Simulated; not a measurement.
# Electron–phonon coupling along the phonon dispersion of IrO₂

IrO₂ (space group P4₂/mnm, No. 136); a = 4.529 Å and c = 3.180 Å. Computed with PBE: phonons by linear response on 3 × 3 × 4 wavevectors and couplings interpolated to a 12 × 12 × 16 mesh, at the computed lattice constants. The area of each dot shows the half width of that phonon.

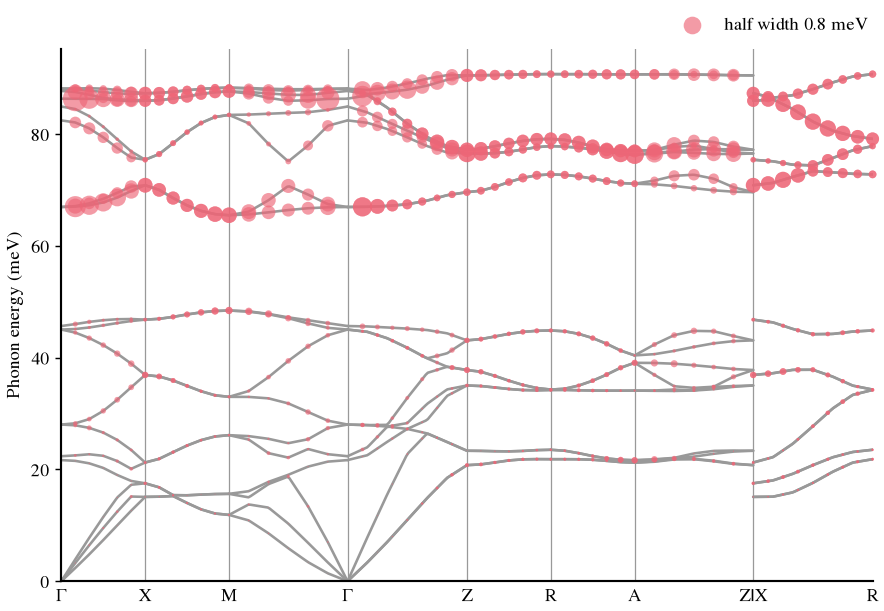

Phonons decay into electron–hole pairs, which gives them a width. The largest half width on these lines is 1.6 meV, for a phonon of 86.3 meV between Γ and X, about 17 % of the way from Γ. Dots stand at the 51 wavevectors for which widths are at hand; bare stretches of the lines say nothing on damping. Summed over the whole zone the coupling constant is λ = 0.16.

Spin–orbit coupling is left out; with Ir in the crystal it can change these values noticeably.

The run (DFPT phonons and electron-phonon coupling, PBE, IrO2, 6 atoms, k-mesh 9×9×12, cutoff 420 eV, q-mesh 3×3×4, dense mesh 12×12×16) took 1.7 min on 1 × NVIDIA GB200 (shared by up to 2 runs) with 16 threads of Arm Neoverse V2, shared host.
